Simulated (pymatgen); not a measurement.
# X-ray and neutron powder patterns of CrCuO₂

CrCuO₂, hexagonal, space group P6₃/mmc (No. 194); a = 2.974 Å and c = 11.400 Å. Both patterns were computed from this one structure by kinematic theory, for X-rays of 1.2398 Å and neutrons of 1.909 Å (nuclear scattering alone). The axis d doesn’t depend on the wavelength, so lines of the same planes stand at the same place.

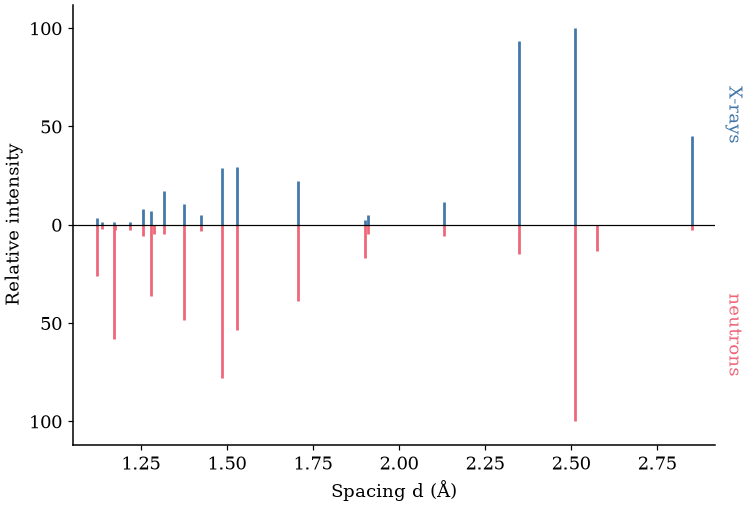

(101), at d = 2.512 Å, is the strongest line with both in the range shown. (116) goes from 2 % with X-rays to 58 % with neutrons. (102) goes from 93 % with X-rays to 15 % with neutrons. X-rays scatter from electrons, so Cu with 29 of them outweighs O with 8, and the atoms' scattering falls off towards small d. Neutrons scatter from nuclei, without such a fall-off, and with scattering lengths that have nothing to do with the number of electrons: 7.7 fm for Cu, 3.6 fm for Cr and 5.8 fm for O. The X-ray pattern was computed with B factors of 1.5 to 1.7 Å², the neutron pattern with the atoms at rest. Both patterns are scaled to their strongest line in the range shown; lines under about 2 % are missing.

What the underlying runs cost (pymatgen, CrCuO2), all on 1 thread of Arm Neoverse V1, shared host:

| run | wall time |
| --- | --- |
| X-ray powder pattern | 1.5 s |
| neutron powder pattern | 1.5 s |
